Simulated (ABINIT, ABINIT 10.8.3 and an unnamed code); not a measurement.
**KI (Fm-3m): one GW calculation in two programs**

Wanted: a cross-check of GW on KI (Fm-3m) between programs and kinds of potentials.

Calculated with ABINIT 10.8.3 and the unnamed code; PBE and many-body steps on it, plane waves.

### Step 1. The starting structure

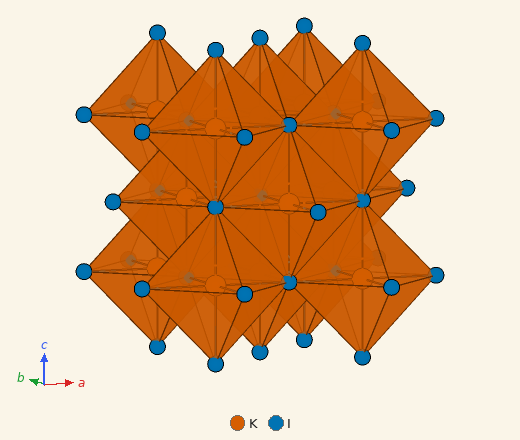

The starting structure, seen slightly off an axis (potassium orange, iodine blue). This picture shows the conventional cell, with its axes. Some periodic images of atoms are drawn too.

Coordinates:

```cif
data_structure
_symmetry_space_group_name_H-M 'Fm-3m'
_symmetry_Int_Tables_number 225
_cell_length_a 7.0655
_cell_length_b 7.0655
_cell_length_c 7.0655
_cell_angle_alpha 90.000
_cell_angle_beta 90.000
_cell_angle_gamma 90.000
_cell_volume 352.73
loop_
_atom_site_label
_atom_site_type_symbol
_atom_site_symmetry_multiplicity
_atom_site_Wyckoff_symbol
_atom_site_fract_x
_atom_site_fract_y
_atom_site_fract_z
_atom_site_occupancy
K1 K 4 a 0.00000 0.00000 0.00000 1
I1 I 4 b 0.50000 0.00000 0.00000 1
```

The cell and positions come from the Crystallography Open Database and are kept as given unless a step says otherwise. Spin-orbit coupling is left out unless a step names it.

### Step 2. Empty states on the mesh, 4×4×4 mesh, 683 bands

This step: ABINIT 10.8.3; DFT, PBE, plane waves, norm-conserving pseudopotentials.

The sums over transitions need many empty states on a uniform mesh; this step solves for them.

run.abi reads:

```
acell 3*1.0 Angstrom
rprim 
  0.000000000000 3.532775000000 3.532775000000
  3.532775000000 0.000000000000 3.532775000000
  3.532775000000 3.532775000000 -0.000000000000
ntypat 2
znucl 19 53
natom 2
typat 1 2
xred 
  0.000000000000 0.000000000000 0.000000000000
  0.500000000000 0.500000000000 0.500000000000
pp_dirpath "pseudos"
pseudos "K.upf, I.upf"
ecut 33
ngkpt 4 4 4
nshiftk 1
shiftk 0 0 0
kptopt 1
chksymbreak 0
iscf -2
irdden 1
istwfk *1
nband 683
nbdbuf 62
tolwfr 1e-09
nstep 60
prtvol 0
indata_prefix "in"
outdata_prefix "out"
tmpdata_prefix "tmp"
```

The run is started by

```sh
OMP_NUM_THREADS=1 mpirun -n 4 abinit run.abi > log
```

Numbers of over 12 decimals in the logs are rounded to 6 here.

Log:

```text
.Version 10.8.3 of ABINIT. v10.8.2 released Aug 2026.

 Symmetries : space group Fm -3 m (#225); Bravais cF (face-center cubic)
[... echo of the input left out ...]
== DATASET  1 ==================================================================
-   mpi_nproc: 4, omp_nthreads: 1 (-1 if OMP is not activated)

--- !DatasetInfo
iteration_state: {dtset: 1, }
dimensions: {natom: 2, nkpt: 8, mband: 683, nsppol: 1, nspinor: 1, nspden: 1, mpw: 5434, }
cutoff_energies: {ecut:  33.0, pawecutdg:  -1.0, }
[...]
7.97462    8.01252    8.01253    8.01258    8.01403    8.02120    8.02126    8.02137
   8.02168    8.02173    8.02198    8.03044    8.04545    8.11638    8.12046    8.12246
   8.12703    8.13033    8.13379
 prteigrs : prtvol=0 or 1, do not print more k-points.

== END DATASET(S) ==============================================================
================================================================================

 -outvars: echo values of variables after computation  --------
            nband         683
             nkpt           8
          spgroup         225
 [... the other variables as echoed above ...]

 Calculation completed.
```

It took 14 min on 4 MPI ranks of Arm Neoverse V1, shared host; peak memory 0.82 GiB.

Numbers from this step:

```
gap                                                           : 3.962 eV
k of the valence top                                          : 0, 0, 0
k of the conduction bottom                                    : 0, 0, 0
least direct gap                                              : 3.962 eV
k points computed                                             : 8
lowest point of the top converged band, above the valence top : 203.4941 eV
```

On this mesh the gap is 3.962 eV.

The density comes from a self-consistent run that is not shown.

### Step 3. Screening, 4×4×4 mesh, 258 bands, screening to 247.6 eV

The RPA dielectric matrix is built and inverted for each q.

This step: RPA screening on PBE, plane waves, norm-conserving pseudopotentials.

run.abi: that of step 2 with these lines changed.

```diff
@@ -20,10 +20,11 @@
 chksymbreak 0
-iscf -2
-irdden 1
 istwfk *1
-nband 683
-nbdbuf 62
-tolwfr 1e-09
-nstep 60
-prtvol 0
+occopt 1
+irdwfk 1
+optdriver 3
+nband 258
+ecuteps 9.1
+inclvkb 2
+awtr 1
+symchi 1
 indata_prefix "in"
```

Log:

```text
.Version 10.8.3 of ABINIT. v10.8.2 released Aug 2026.

 Symmetries : space group Fm -3 m (#225); Bravais cF (face-center cubic)
[... echo of the input left out ...]
== DATASET  1 ==================================================================
-   mpi_nproc: 4, omp_nthreads: 1 (-1 if OMP is not activated)

--- !DatasetInfo
iteration_state: {dtset: 1, }
dimensions: {natom: 2, nkpt: 8, mband: 258, nsppol: 1, nspinor: 1, nspden: 1, mpw: 5434, }
cutoff_energies: {ecut:  33.0, pawecutdg:  -1.0, }
electrons: {nelect:   1.60000000E+01, charge:   0.00000000E+00, occopt:   1.00000000E+00, tsmear:   1.00000000E-02, }

 SCREENING: Calculation of the susceptibility and dielectric matrices

 Based on a program developped by R.W. Godby, V. Olevano, G. Onida, and L. Reining.
 Incorporated in ABINIT by V. Olevano, G.-M. Rignanese, and M. Torrent.
.Using double precision arithmetic ; gwpc =  8

[... cell and pseudopotentials left out ...]
--------------------------------------------------------------------------------

 ==== K-mesh for the wavefunctions ====
 Number of points in the irreducible wedge :     8
[... list of points left out ...]
 Together with 48 symmetry operations and time-reversal symmetry
 yields    64 points in the full Brillouin Zone.

 ==== Q-mesh for the screening function ====
 Number of points in the irreducible wedge :     8
[... list of points left out ...]
 Together with 48 symmetry operations and time-reversal symmetry
 yields    64 points in the full Brillouin Zone.

 setmesh: FFT mesh size selected  =    40x   40x   40
          total number of points  =        64000

 vcoul_init : cutoff-mode = AUXILIARY_FUNCTION
 q-points for optical limit:   1
     1)      0.000010    0.000020    0.000030

- screening: taking advantage of time-reversal symmetry
- Maximum band index for partially occupied states nbvw = 8
- Remaining bands to be divided among processors   nbcw = 250
- Number of bands treated by each node ~62

 Number of electrons calculated from density =   16.0000; Expected =   16.0000
 average of density, n =  0.026887
 r_s =    2.0707
 omega_plasma =   15.8172 [eV]

 calculating chi0 at frequencies [eV] :
  1    0.000000E+00    0.000000E+00
  2    0.000000E+00    1.581715E+01

--------------------------------------------------------------------------------
  q-point number  1        q = ( 0.000000, 0.000000, 0.000000) [r.l.u.]
--------------------------------------------------------------------------------
[... chi0 elements left out ...]
 For q-point:  0.000010 0.000020 0.000030
  dielectric constant =   2.6561
  dielectric constant without local fields =   3.2760

  Average fulfillment of the sum rule on Im[epsilon] for q-point    1 :     88.65  [%]
[... wings left out ...]
  q-point number  2        q = ( 0.250000, 0.000000, 0.000000) [r.l.u.]
--------------------------------------------------------------------------------
[... chi0 elements left out ...]
  Average fulfillment of the sum rule on Im[epsilon] for q-point    2 :     93.50  [%]

 [... 6 further q-points ...]
```

Wall time 4.2 min (4 MPI ranks); peak memory 2.9 GiB; 17 min of CPU time.

This step gave:

* ε∞ with local fields, on this mesh, along the program's q direction: 2.656
* the same without local fields: 3.276
* plasma frequency: 15.82 eV
* plane waves in the screening matrix: 749

Local fields lower ε∞ by 19 %.

### Step 4. ABINIT, norm-conserving, Godby-Needs plasmon pole

The self-energy is evaluated for the states that the input lists, and the levels follow from it, in one-shot runs by the linearised quasiparticle equation.

This step: G0W0 on PBE, plane waves, norm-conserving pseudopotentials.

run.abi: that of step 3 with these lines changed.

```diff
@@ -23,8 +23,15 @@
 irdwfk 1
-optdriver 3
+optdriver 4
 nband 258
+gwcalctyp 0
+ecutsigx 33
+symsigma 1
+nkptgw 1
+kptgw 
+  0.0000000000 0.0000000000 0.0000000000
+bdgw 
+  6 12
 ecuteps 9.1
-inclvkb 2
-awtr 1
-symchi 1
+irdscr 1
+ppmodel 1
 indata_prefix "in"
```

Log:

```text
.Version 10.8.3 of ABINIT. v10.8.2 released Aug 2026.

 Symmetries : space group Fm -3 m (#225); Bravais cF (face-center cubic)
[... echo of the input left out ...]
== DATASET  1 ==================================================================
-   mpi_nproc: 4, omp_nthreads: 1 (-1 if OMP is not activated)

--- !DatasetInfo
iteration_state: {dtset: 1, }
dimensions: {natom: 2, nkpt: 8, mband: 258, nsppol: 1, nspinor: 1, nspden: 1, mpw: 5434, }
cutoff_energies: {ecut:  33.0, pawecutdg:  -1.0, }
electrons: {nelect:   1.60000000E+01, charge:   0.00000000E+00, occopt:   1.00000000E+00, tsmear:   1.00000000E-02, }

 SIGMA: Calculation of the GW corrections

 Based on a program developped by R.W. Godby, V. Olevano, G. Onida, and L. Reining.
 Incorporated in ABINIT by V. Olevano, G.-M. Rignanese, and M. Torrent.
.Using double precision arithmetic ; gwpc =  8

[... cell and pseudopotentials left out ...]
--------------------------------------------------------------------------------

 ==== K-mesh for the wavefunctions ====
 Number of points in the irreducible wedge :     8
[... list of points left out ...]
 Together with 48 symmetry operations and time-reversal symmetry
 yields    64 points in the full Brillouin Zone.

 ==== Q-mesh for screening function ====
 Number of points in the irreducible wedge :     8
[... list of points left out ...]
 Together with 48 symmetry operations and time-reversal symmetry
 yields    64 points in the full Brillouin Zone.

 vcoul_init : cutoff-mode = AUXILIARY_FUNCTION
 q-points for optical limit:   1
     1)      0.000010    0.000020    0.000030
 setmesh: FFT mesh size selected  =    50x   50x   50
          total number of points  =       125000

 Number of electrons calculated from density =   16.0000; Expected =   16.0000
 average of density, n =  0.026887
 r_s =    2.0707
 omega_plasma =   15.8172 [eV]

 === KS Band Gaps ===
  >>>> For spin  1
   Minimum direct gap =   3.9625 [eV], located at k-point      :   0.0000  0.0000  0.0000
   Fundamental gap    =   3.9625 [eV], Top of valence bands at :   0.0000  0.0000  0.0000
                                       Bottom of conduction at :   0.0000  0.0000  0.0000
 SIGMA fundamental parameters:
 PLASMON POLE MODEL  1
 number of plane-waves for SigmaX                 5329
 number of plane-waves for SigmaC and W            749
 number of plane-waves for wavefunctions          5329
 number of bands                                   258
 number of independent spin polarizations            1
 number of spinorial components                      1
 number of k-points in IBZ                           8
 number of q-points in IBZ                           8
 number of symmetry operations                      48
 number of k-points in BZ                           64
 number of q-points in BZ                           64
 number of frequencies for dSigma/dE                 9
 frequency step for dSigma/dE [eV]                0.25
 number of omega for Sigma on real axis              0
 max omega for Sigma on real axis  [eV]           0.00
 zcut for avoiding poles [eV]                     0.10

 EPSILON^-1 parameters (SCR file):
 dimension of the eps^-1 matrix on file            749
 dimension of the eps^-1 matrix used               749
 number of plane-waves for wavefunctions          5329
 number of bands                                   258
 number of q-points in IBZ                           8
 number of frequencies                               2
 number of real frequencies                          1
 number of imag frequencies                          1

 matrix elements of self-energy operator (all in [eV])

 Perturbative Calculation

--- !SelfEnergy_ee
iteration_state: {dtset: 1, }
kpoint     : [   0.000,    0.000,    0.000, ]
spin       : 1
KS_gap     :    3.962
QP_gap     :    6.067
Delta_QP_KS:    2.104
data: !SigmaeeData |
     Band     E0 <VxcDFT>   SigX SigC(E0)      Z dSigC/dE  Sig(E)    E-E0       E
        6   0.119 -11.176 -14.233   1.068   0.808  -0.237 -12.783  -1.608  -1.489
        7   0.119 -11.176 -14.233   1.068   0.808  -0.237 -12.783  -1.608  -1.489
        8   0.119 -11.176 -14.233   1.068   0.808  -0.237 -12.783  -1.608  -1.489
        9   4.081  -6.410  -2.934  -2.892   0.850  -0.176  -5.913   0.497   4.578
       10   6.624  -7.766  -3.475  -3.062   0.843  -0.187  -6.731   1.035   7.659
       11   6.624  -7.766  -3.475  -3.062   0.843  -0.187  -6.731   1.035   7.659
       12   6.624  -7.766  -3.475  -3.062   0.843  -0.187  -6.731   1.035   7.659

== END DATASET(S) ==============================================================
================================================================================

 -outvars: echo values of variables after computation  --------
           etotal      0.0000000000E+00
            nband         258
             nkpt           8
          spgroup         225
 [... the other variables as echoed above ...]

 Calculation completed.
```

Elapsed: 98 s, on 4 MPI ranks; peak memory 3.8 GiB.

This step gave:

| Item | Value |
| --- | --- |
| G0W0 gap on the points computed | 6.067 eV |
| starting gap on the mesh | 3.962 eV |
| k of the valence top | 0, 0, 0 |
| k of the conduction bottom | 0, 0, 0 |
| Z at the valence top | 0.808 |
| Z at the conduction bottom | 0.85 |
| least direct G0W0 gap on the computed points | 6.067 eV |

The gap on the mesh goes from 3.96 eV to 6.07 eV, a correction of +2.10 eV.

### Step 5. Screening, 4×4×4 mesh, 258 bands, screening to 247.6 eV

This step: RPA screening on PBE, plane waves, norm-conserving pseudopotentials.

run.abi: that of step 4 with these lines changed.

```diff
@@ -23,15 +23,14 @@
 irdwfk 1
-optdriver 4
+optdriver 3
 nband 258
-gwcalctyp 0
-ecutsigx 33
-symsigma 1
-nkptgw 1
-kptgw 
-  0.0000000000 0.0000000000 0.0000000000
-bdgw 
-  6 12
 ecuteps 9.1
-irdscr 1
-ppmodel 1
+inclvkb 2
+awtr 1
+symchi 1
+gwcalctyp 2
+nfreqre 16
+freqremax 40 eV
+nfreqim 8
+spmeth 1
+nomegasf 120
 indata_prefix "in"
```

Log:

```text
.Version 10.8.3 of ABINIT. v10.8.2 released Aug 2026.

 Symmetries : space group Fm -3 m (#225); Bravais cF (face-center cubic)
[... echo of the input left out ...]
== DATASET  1 ==================================================================
-   mpi_nproc: 4, omp_nthreads: 1 (-1 if OMP is not activated)

--- !DatasetInfo
iteration_state: {dtset: 1, }
dimensions: {natom: 2, nkpt: 8, mband: 258, nsppol: 1, nspinor: 1, nspden: 1, mpw: 5434, }
cutoff_energies: {ecut:  33.0, pawecutdg:  -1.0, }
electrons: {nelect:   1.60000000E+01, charge:   0.00000000E+00, occopt:   1.00000000E+00, tsmear:   1.00000000E-02, }

 SCREENING: Calculation of the susceptibility and dielectric matrices

 Based on a program developped by R.W. Godby, V. Olevano, G. Onida, and L. Reining.
 Incorporated in ABINIT by V. Olevano, G.-M. Rignanese, and M. Torrent.
.Using double precision arithmetic ; gwpc =  8

[... cell and pseudopotentials left out ...]
--------------------------------------------------------------------------------

 ==== K-mesh for the wavefunctions ====
 Number of points in the irreducible wedge :     8
[... list of points left out ...]
 Together with 48 symmetry operations and time-reversal symmetry
 yields    64 points in the full Brillouin Zone.

 ==== Q-mesh for the screening function ====
 Number of points in the irreducible wedge :     8
[... list of points left out ...]
 Together with 48 symmetry operations and time-reversal symmetry
 yields    64 points in the full Brillouin Zone.

 setmesh: FFT mesh size selected  =    40x   40x   40
          total number of points  =        64000

 vcoul_init : cutoff-mode = AUXILIARY_FUNCTION
 q-points for optical limit:   1
     1)      0.000010    0.000020    0.000030

- screening: taking advantage of time-reversal symmetry
- Maximum band index for partially occupied states nbvw = 8
- Remaining bands to be divided among processors   nbcw = 250
- Number of bands treated by each node ~62

 Number of electrons calculated from density =   16.0000; Expected =   16.0000
 average of density, n =  0.026887
 r_s =    2.0707
 omega_plasma =   15.8172 [eV]

 calculating chi0 at frequencies [eV] :
  1    0.000000E+00    0.000000E+00
  2    2.666667E+00    0.000000E+00
  3    5.333333E+00    0.000000E+00
[...]
23    0.000000E+00    4.028354E+01
 24    0.000000E+00    5.671966E+01

--------------------------------------------------------------------------------
  q-point number  1        q = ( 0.000000, 0.000000, 0.000000) [r.l.u.]
--------------------------------------------------------------------------------
[... chi0 elements left out ...]
  [... further frequencies ...]

 No. of calculated frequencies >  15, stop printing
 For q-point:  0.000010 0.000020 0.000030
  dielectric constant =   2.6728
  dielectric constant without local fields =   3.2999

  Average fulfillment of the sum rule on Im[epsilon] for q-point    1 :     88.66  [%]
[... wings left out ...]
  q-point number  2        q = ( 0.250000, 0.000000, 0.000000) [r.l.u.]
--------------------------------------------------------------------------------
[... chi0 elements left out ...]
  [... further frequencies ...]

 No. of calculated frequencies >  15, stop printing
  Average fulfillment of the sum rule on Im[epsilon] for q-point    2 :     93.50  [%]

 [... 6 further q-points ...]
```

Elapsed: 12 min, on 4 MPI ranks; peak memory 5.5 GiB.

Numbers from this step:

```yaml
eps_infinity_with_local_fields_on_this_mesh_along_the_program_s_q_direction: 2.673
the_same_without_local_fields: 3.300
plasma_frequency: 15.82 eV
plane_waves_in_the_screening_matrix: 749
```

(Continued in part 2 of 2.)

[Paths, hosts, dates, memory and timing lines, banners, echoed tables and standing remarks are left out of the program output.]

[Logs are printed without paths, hosts, clocks, repeated set-up lines and the standing remarks that a program may print on its own settings, such as how far it seeks lower states.]

[Runs of the session that timed out or met a known fault of the program may be left out.]

[Hosts, paths, dates, database ids (printed as entryN), source tags and the programs' standing remarks are cut or masked in the printed files.]

[G0W0 gaps are taken among the corrected bands and points alone; a level outside them can change the order at an edge.]

[Where the unnamed code stands beside ABINIT at settings called matched, ABINIT's density can come from a denser mesh and the files from another edition; pairs whose starting gaps differed by over 0.03 eV were left out, so agreement reads better than it is.]
